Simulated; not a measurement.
# TiO2: a relaxation, part 2 of 2

Aim: relax the cell and atoms of TiO2.

DFT r2SCAN+U, scalar-relativistic, plane waves, PAW. The steps go on from the part before.

**4. The relaxation**

File input.yaml:

```yaml
crystal:
  lattice:
    - [3.0152704052, 1.7408671801, 4.6567242582]
    - [-3.0152704052, 1.7408671801, 4.6567242582]
    - [0.0, -3.4817343603, 4.6567242582]
  atoms:
    - { symbol: Ti, position: [0.239605511, 0.239605511, 0.239605511] }
    - { symbol: Ti, position: [0.1000958667, 0.6313783272, 0.6313783272] }
    - { symbol: Ti, position: [0.6313783272, 0.1000958667, 0.6313783272] }
    - { symbol: Ti, position: [0.6313783272, 0.6313783272, 0.1000958667] }
    - { symbol: O, position: [0.3671432604, 0.3671432604, 0.8675797371] }
    - { symbol: O, position: [0.3671432604, 0.8675797371, 0.3671432604] }
    - { symbol: O, position: [0.8675797371, 0.3671432604, 0.3671432604] }
    - { symbol: O, position: [0.3809367375, 0.3809367375, 0.3809367375] }
    - { symbol: O, position: [0.865144794, 0.865144794, 0.865144794] }
    - { symbol: O, position: [0.4229090088, 0.8746180848, 0.8746180848] }
    - { symbol: O, position: [0.8746180848, 0.4229090088, 0.8746180848] }
    - { symbol: O, position: [0.8746180848, 0.8746180848, 0.4229090088] }
basis:
  ecutwfc: 500
kpoints:
  mp_grid: { grid: [6, 6, 6] }
hamiltonian:
  xc: r2scan
  hubbard: { sites: [{ species: Ti, l: d, u_eff: 4.0 }] }
scf:
  occupations: { method: gaussian, width: 0.02 }
output:
  forces: true
  stress: true
  eigenvalues: true
  write_density: true
  write_potential: true
  elf: true
  volumetric_format: npy
relax:
  adjacent_minimum: "off"
  f_tol: 0.005
  max_steps: 80
  cell: { stress_tol: 0.05 }
```

The run is started by

```sh
$ dft run input.yaml --threads 2 --pin off --max-ram 5120MiB --backend cpu --events-out ev --progress --plain --runs-dir out
```

Output:

```text
Warning: RAYON_NUM_THREADS=2 ignored (pool sized by the plan → 2); use --threads N
Ti: projections on atomic orbitals take those of the free atom [Ne] 3s2 3p6 3d2 4s2, of charge +0.00 (hamiltonian.pseudopotentials.projection_atoms); the dataset's partial waves leave at most 4.1e-7 of an orbital's norm unspanned inside its sphere
O: projections on atomic orbitals take those of the free atom [He] 2s2 2p4, of charge +0.00 (hamiltonian.pseudopotentials.projection_atoms); the dataset's partial waves leave at most 1.9e-8 of an orbital's norm unspanned inside its sphere
Engine: dft, x86_64-unknown-linux-gnu
Pseudopotentials: kind: paw
Pseudopotential: Ti, paw, valence charge 12, recommended cutoff 500 eV (meta_gga), Ti.paw
Pseudopotential: O, paw, valence charge 6, recommended cutoff 500 eV (meta_gga), O.paw
Functional definition: r2SCAN
  parameter k0 = 0.174
  parameter k1 = 0.065
  parameter a1 = 4.9479
  exchange = r2scan_x(k0 = k0, k1 = k1, a1 = a1)
  correlation = r2scan_c
Crystal: 12 atoms, lattice volume = 146.664 Å³
Basis set: ecut = 500 eV, 3713 PW (Γ), exchange–correlation on 180×180×180 points (64 copies of the dense FFT grid, shifted against one another)
Bands: 60, of which v1, the nominal top of the filled ones, is band 48 counted from 1 (47 counted from 0)
Symmetry: 6 space group operations
Space group: R3m (ITA 160), of the structure as read, at distance tolerance 5.3e-5 Å
k-points: 32 of 216 (time reversal used)
Non-local potential: Ti, projectors of the file, l = 0: 3, l = 1: 2, l = 2: 3, l = 3: 1
Non-local potential: O, projectors of the file, l = 0: 2, l = 1: 2, l = 2: 1
PAW form: soft (Blöchl's): semilocal exchange-correlation on the pseudo side does not see the compensation charge
PAW frozen core: Ti, regenerated for the run's functional (the file was generated under x = pbe(κ = 0.804, μ = 0.2195149727645171), c = pbe(β = 0.06672455060314922))
PAW frozen core: O, regenerated for the run's functional (the file was generated under x = pbe(κ = 0.804, μ = 0.2195149727645171), c = pbe(β = 0.06672455060314922))
PAW one-centre angular grid: Ti, 590 points (default); XC on 160 Gauss nodes
PAW one-centre angular grid: O, 302 points (default); XC on 160 Gauss nodes
Initial density: superposition of atomic densities (chi_scale 0.1, normalization cell, long waves of neutral atoms under a Hubbard term (reshape's long-wave potential 0.04 eV rms, cloud 2.26 Å wide))
Initial wavefunctions: pseudopotential atomic-orbital guess
Functional: x = r2scan, c = r2scan; τ floored in thin density (d = 2e-4 eV/Å³)
SCF iter   1: F=—  HF=-14570.730313 eV  |F-HF|=—  |Δ(HF+E_count)|=         —  Δρ=8.75e-2  dr2=1.26e1  dr2_τ=1.84e0  ethr=3.10e-3  ⟨swp⟩=5.1  Hψ=7338  notcnv=0
preconditioner: auto → Resta (q_TF=auto, 2.542 Å⁻¹)  ε∞=5.8  [insulator: Δε(μ)=3.967 eV  Ē_g=11.229 eV  σ=0.020 eV  W_gap=1.00  n_scr=44 (ndim 8)  ℏωp=24.5 eV  f_vac=0.024  D(μ)=0.00/eV (n_scr^D=0)  ε∞_Penn≈5.8]
SCF iter   2: F=—  HF=-14569.483017 eV  |F-HF|=—  |Δ(HF+E_count)|=    1.25e0  Δρ=4.94e-2  dr2=3.03e0  dr2_τ=6.43e-1  ethr=3.10e-3  ⟨swp⟩=4.0  Hψ=4664  notcnv=0  defer=141
SCF iter   3: F=—  HF=-14569.542410 eV  |F-HF|=—  |Δ(HF+E_count)|=   5.94e-2  Δρ=2.51e-2  dr2=1.04e0  dr2_τ=5.21e-2  ethr=3.10e-3  ⟨swp⟩=2.7  Hψ=2809  notcnv=0  defer=141
SCF iter   4: F=—  HF=-14569.583198 eV  |F-HF|=—  |Δ(HF+E_count)|=   4.08e-2  Δρ=9.26e-3  dr2=1.49e-1  dr2_τ=1.38e-2  ethr=1.08e-3  ⟨swp⟩=2.8  Hψ=3078  notcnv=0  defer=157
SCF iter   5: F=—  HF=-14569.572909 eV  |F-HF|=—  |Δ(HF+E_count)|=   1.03e-2  Δρ=3.59e-3  dr2=2.11e-2  dr2_τ=2.02e-3  ethr=1.55e-4  ⟨swp⟩=2.6  Hψ=3253  notcnv=0  defer=202
SCF iter   6: F=—  HF=-14569.574818 eV  |F-HF|=—  |Δ(HF+E_count)|=   1.91e-3  Δρ=1.43e-3  dr2=3.81e-3  dr2_τ=3.58e-4  ethr=2.20e-5  ⟨swp⟩=3.1  Hψ=2903  notcnv=0  defer=202
SCF iter   7: F=—  HF=-14569.575622 eV  |F-HF|=—  |Δ(HF+E_count)|=   8.04e-4  Δρ=6.88e-4  dr2=5.96e-4  dr2_τ=6.62e-5  ethr=3.97e-6  ⟨swp⟩=2.4  Hψ=2784  notcnv=0  defer=202
SCF iter   8: F=—  HF=-14569.575779 eV  |F-HF|=—  |Δ(HF+E_count)|=   1.57e-4  Δρ=2.64e-4  dr2=1.21e-4  dr2_τ=1.32e-5  ethr=6.21e-7  ⟨swp⟩=2.0  Hψ=2742  notcnv=0  defer=202
SCF iter   9: F=—  HF=-14569.575801 eV  |F-HF|=—  |Δ(HF+E_count)|=   2.15e-5  Δρ=1.13e-4  dr2=2.03e-5  dr2_τ=1.84e-6  ethr=1.26e-7  ⟨swp⟩=2.0  Hψ=2700  notcnv=0  defer=202
SCF iter  10: F=—  HF=-14569.575936 eV  |F-HF|=—  |Δ(HF+E_count)|=   1.35e-4  Δρ=5.14e-5  dr2=4.51e-6  dr2_τ=4.46e-7  ethr=2.11e-8  ⟨swp⟩=2.0  Hψ=2865  notcnv=0  defer=202
SCF iter  11: F=—  HF=-14569.575936 eV  |F-HF|=—  |Δ(HF+E_count)|=   2.02e-7  Δρ=2.39e-5  dr2=8.61e-7  dr2_τ=1.04e-7  ethr=4.70e-9  ⟨swp⟩=2.0  Hψ=2693  notcnv=0  defer=202
SCF iter  12: F=—  HF=-14569.575936 eV  |F-HF|=—  |Δ(HF+E_count)|=   3.25e-8  Δρ=1.16e-5  dr2=2.25e-7  dr2_τ=1.95e-8  ethr=8.96e-10  ⟨swp⟩=2.0  Hψ=2742  notcnv=0  defer=202
SCF iter  13: F=-14569.575936 eV  HF=-14569.575936 eV  |F-HF|=5.57e-9  |Δ(HF+E_count)|=   4.20e-8  Δρ=3.72e-6  dr2=2.21e-8  dr2_τ=1.83e-9  ethr=1.04e-10  ⟨swp⟩=17.0  Hψ=13948  notcnv=0
SCF 1 converged in 13 iterations: F = -14569.575936 eV  dr2 = 2.21e-8
relax step   1: F+E_penalty+E_count = -14569.57593628 eV  Δ(F+E_penalty+E_count) = +0.000e0 eV  max|allowed force component| = 2.361e-2 eV/Å  Δτ_max = 0.0000 Å  P = +0.028 GPa  Ω = 146.664 Å³  (13 SCF iters, dr2 threshold 1.00e-7 eV, accepted)
[... 12 lines left out ...]
relax step   2: F+E_penalty+E_count = -14569.57612699 eV  Δ(F+E_penalty+E_count) = -1.907e-4 eV  max|allowed force component| = 1.736e-2 eV/Å  Δτ_max = 0.0020 Å  P = +0.021 GPa  Ω = 146.599 Å³  energy of the carried Pulay correction = +4.227e-5 eV  (6 SCF iters, dr2 threshold 3.49e-8 eV, accepted)
[... 12 lines left out ...]
relax step   3: F+E_penalty+E_count = -14569.57634194 eV  Δ(F+E_penalty+E_count) = -2.150e-4 eV  max|allowed force component| = 1.076e-2 eV/Å  Δτ_max = 0.0040 Å  P = -0.020 GPa  Ω = 146.431 Å³  energy of the carried Pulay correction = +1.512e-4 eV  (7 SCF iters, dr2 threshold 1.88e-8 eV, accepted)
[... 11 lines left out ...]
relax step   4: F+E_penalty+E_count = -14569.57633602 eV  Δ(F+E_penalty+E_count) = +5.926e-6 eV  max|allowed force component| = 8.875e-3 eV/Å  Δτ_max = 0.0013 Å  P = +0.013 GPa  Ω = 146.444 Å³  energy of the carried Pulay correction = +1.431e-4 eV  (7 SCF iters, dr2 threshold 7.23e-9 eV, accepted)
[... 10 lines left out ...]
relax step   5: F+E_penalty+E_count = -14569.57634626 eV  Δ(F+E_penalty+E_count) = -1.025e-5 eV  max|allowed force component| = 2.505e-3 eV/Å  Δτ_max = 0.0010 Å  P = +0.001 GPa  Ω = 146.451 Å³  energy of the carried Pulay correction = +1.384e-4 eV  (6 SCF iters, dr2 threshold 4.92e-9 eV, accepted)
[... 8 lines left out ...]
relax step   6: F+E_penalty+E_count = -14569.57621378 eV  Δ(F+E_penalty+E_count) = +1.325e-4 eV  max|allowed force component| = 2.496e-3 eV/Å  Δτ_max = 0.0000 Å  P = +0.002 GPa  Ω = 146.451 Å³  stress off target by 1.77e-3 GPa  SCF on the basis re-selected at this cell (its energy is not comparable with the rows above)  (4 SCF iters)
basis re-selected at this cell: Δ(F+E_penalty+E_count) = +1.325e-4 eV, ΔP = +0.000 GPa vs the last step (what re-selecting the basis moved, of the pressure what is left beyond the Pulay correction that the steps carried, after the strain that the cell walked since its last selection, with what the two solves' SCF thresholds leave and, on support functions, any second-order correction that the steps lacked; it is no measure of the basis error at this ecutwfc). This SCF's stress stands 1.77e-3 GPa from its target on what of the cell is left free (relax.cell.stress_tol is 5.00e-2 GPa) and its largest allowed force component is 2.50e-3 eV/Å (relax.f_tol is 5.00e-3 eV/Å): within both
SCF converged after 4 iterations
Free energy (F): -14569.576214 eV
Harris-Foulkes:  -14569.576214 eV  (|F-HF|=9.09e-12)
Internal energy: -14569.576214 eV  (E = F + TS)
E sigma→0 (E₀):  -14569.576214 eV
Fermi energy:    8.085307 eV
--- Per-component energies (eV) ---
  E_band       = -1099.408338
  E_kinetic    = 2498.747626
  E_local      = -7773.957060  (includes V_loc(G=0)·N_el)
  E_nonlocal   = 383.102776
  E_hartree    = 3035.974824
  E_xc         = -964.401428
  E_vxc        = -1386.205010  (∫ρ·V_xc dr)
  E_hubbard    = 12.814667  (on-site DFT+U / exact-exchange correction)
  E_vhub       = 8.993883  (the Hubbard potential's part of the band-sum identity)
  E_paw        = -5493.860408  (= ΣΔE_a)
  E_vpaw       = -994.739767  (= ΣTr[D̂ρ^β])
  E_aug_tail   = 0.008787  (compensation charges beyond the density's cutoff)
  E_vtau       = 92.690596  (kinetic-family band-sum trace: ∫τ·v_τ [+ j·A + Jᵃ·Aᵃ] dr)
  E_ewald      = -6266.736641
  E_core_change = -1.269356  (= ΣΔE_core)
  E_smearing   = -0.000000  (= −TS)
  E_closure    = -0.000000  (closes the sum)
  Σ components = -14569.576214   (vs F -14569.576214, Δ=0.00e0)
--- Forces (eV/Å), atoms counted from 1 ---
  atom   1  Ti     0.00000000     0.00000000    -0.00249354
  atom   2  Ti    -0.00021552    -0.00012443    -0.00002690
  atom   3  Ti     0.00021552    -0.00012443    -0.00002690
  atom   4  Ti    -0.00000000     0.00024886    -0.00002690
  atom   5  O      0.00000000    -0.00095969     0.00072983
  atom   6  O     -0.00083111     0.00047984     0.00072983
  atom   7  O      0.00083111     0.00047984     0.00072983
  atom   8  O      0.00000000    -0.00000000     0.00130304
  atom   9  O      0.00000000     0.00000000    -0.00030518
  atom  10  O     -0.00003899    -0.00002251    -0.00019314
  atom  11  O      0.00003899    -0.00002251    -0.00019314
  atom  12  O     -0.00000000     0.00004503    -0.00019314
  max |Σ_I F_I| component: 3.37e-5 eV/Å
--- Stress (GPa, compression-positive) ---
        0.001769       0.000000      -0.000000
        0.000000       0.001769       0.000000
       -0.000000       0.000000       0.001769
  P = ⅓ Tr σ = 0.0018 GPa (0.018 kbar)
--- Band table (eV; the first three rows and the last of 32) ---
  k-point 0: bands = ["-53.2371", "-53.2195", "-53.1678", "-53.1678", "-28.7827", "-28.5491", "-28.5491", "-28.4610", "-28.4256", "-28.4256", "-28.3736", "-28.3138", "-28.3138", "-28.1814", "-28.1814", "-28.1711", "-12.5565", "-11.5884", "-11.3277", "-10.9887", "-10.9887", "-10.4417", "-10.4417", "-10.4052", "1.3809", "1.7933", "1.7933", "2.4353", "2.5078", "2.5078", "3.0277", "3.0277", "3.0784", "3.2469", "3.3068", "3.3906", "3.3906", "4.5771", "4.5771", "4.9216", "5.0164", "5.0164", "5.2780", "5.5258", "5.5258", "5.9950", "6.0283", "6.0283", "9.7270", "9.7270", "10.3277", "10.3604", "10.3604", "10.8891", "10.8891", "10.8990", "11.1280", "11.1280", "11.3347", "11.5467"]
[... 3 lines left out ...]
Occupation matrices written to <dir>
--- Relaxed structure (5 steps of the walk, 5 accepted, 1 SCFs on fresh bases) ---
  F+E_penalty+E_count = -14569.57621378 eV   max|allowed force component| = 2.496e-3 eV/Å   (the final SCF, on the basis selected at the relaxed cell)
  cell:  # Å, volume = 146.4508 Å³
    - [3.0159510549666844, 1.7412601534311163, 4.647855801427759]
    - [-3.0159510549666844, 1.7412601534311163, 4.647855801427759]
    - [1.459664234184554e-33, -3.4825203069121375, 4.6478558014090625]
  atoms:
    - { symbol: Ti, position: [0.23919368810988662, 0.23919368810988662, 0.23919368810988662] }
    - { symbol: Ti, position: [0.10019418762501925, 0.6313933987300917, 0.6313933987300916] }
    - { symbol: Ti, position: [0.6313933987300917, 0.10019418762501925, 0.6313933987300916] }
    - { symbol: Ti, position: [0.6313933987300915, 0.6313933987300915, 0.1001941876250193] }
    - { symbol: O, position: [0.367586444615851, 0.367586444615851, 0.8670271402214185] }
    - { symbol: O, position: [0.36758644461585094, 0.8670271402214185, 0.367586444615851] }
    - { symbol: O, position: [0.8670271402214185, 0.36758644461585094, 0.367586444615851] }
    - { symbol: O, position: [0.3805894696072924, 0.3805894696072924, 0.38058946960729245] }
    - { symbol: O, position: [0.8653134116208948, 0.8653134116208948, 0.8653134116208949] }
    - { symbol: O, position: [0.4225458688890792, 0.8748637735672614, 0.8748637735672615] }
    - { symbol: O, position: [0.8748637735672614, 0.4225458688890792, 0.8748637735672615] }
    - { symbol: O, position: [0.8748637735672613, 0.8748637735672613, 0.4225458688890793] }
```

It took 2.8 min on 2 threads of Intel Xeon Platinum 8259CL at 2.50GHz (Skylake/Cascade Lake), shared host; peak memory 1.2 GiB.

Step by step:

| step | energy from step 1 (eV/cell) | largest force component (eV/Å) | pressure (GPa) | volume (Å³) |
| --- | --- | --- | --- | --- |
| 1 | 0.0000 | 0.0236 | 0.03 | 146.66 |
| 2 | -0.0002 | 0.0174 | 0.02 | 146.60 |
| 3 | -0.0004 | 0.0108 | -0.02 | 146.43 |
| 4 | -0.0004 | 0.0089 | 0.01 | 146.44 |
| 5 | -0.0004 | 0.0025 | 0.00 | 146.45 |
| 6 | -0.0003 | 0.0025 | 0.00 | 146.45 |

Step 1 is the start. Step 6 repeats the geometry before it on a plane-wave basis chosen anew for that cell, so its energy need not be comparable with the rows above.

Lengths and angles in the start's conventional setting:

|  | before | after | change |
| --- | --- | --- | --- |
| a (Å) | 6.031 | 6.032 | 0.0 % |
| b (Å) | 6.031 | 6.032 | 0.0 % |
| c (Å) | 13.970 | 13.944 | -0.2 % |
| volume (Å³/atom) | 12.22 | 12.20 | -0.1 % |
| shortest distance (Å) | 1.823 | 1.824 | +0.1 % |
| space group (0.01 Å) | R3m | R3m | same |

Forces and stress were held to the start's 6 operations: a distortion of lower symmetry was not tested.

Axes a, b and c in the maps are those of this run's conventional cell (a, b, c = 6.032, 6.032, 13.944 Å).

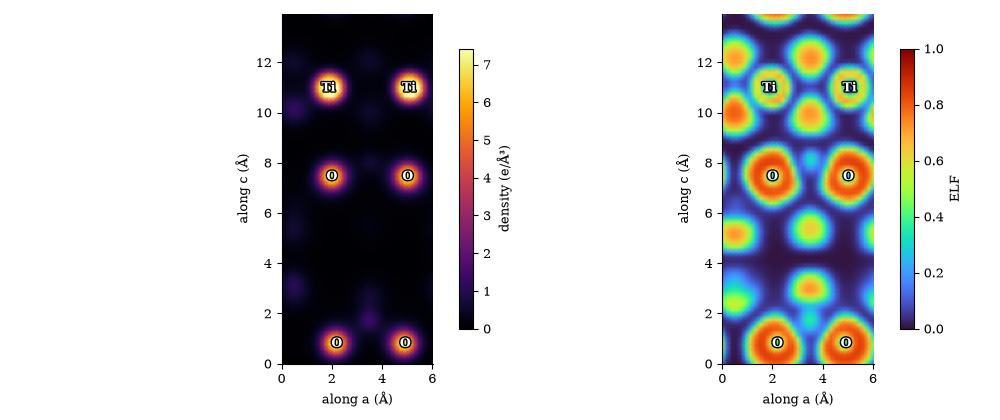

Density (left) and ELF (right) in a lattice plane of the grid's cell (edges 6.03 and 13.94 Å, at 0.166 of the third edge), which holds Ti and O. Only atoms in the plane are labelled; the density scale stops at 7.42 e/Å³. Both are smooth fields of the valence electrons: close to the nuclei they are not physical.

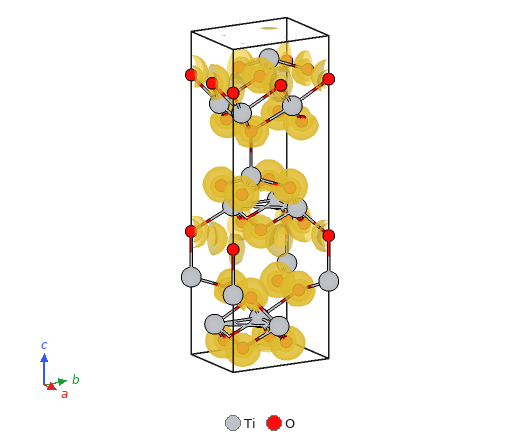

Surface of ELF = 0.80, drawn in one cell.

Outside the cores ELF peaks at 0.86 beside O, off the lines to its neighbours, 0.5 Å from O; 0.86 in the shell around O, 0.6 Å from O.

**5. Outcome**

What follows sums up all 2 parts. Changes of volume or cell count from the first structure of part 1.

| quantity | value |
| --- | --- |
| relaxed cell (conventional) | a = 6.032 Å, b = 6.032 Å, c = 13.944 Å, α = 90.00°, β = 90.00°, γ = 120.00° |
| space group (0.01 Å) | R3m (No. 160) |
| volume | 12.20 Å³/atom |
| gap on the mesh | 3.28 eV |

The cell shrank by 2.0 % in volume on relaxing.
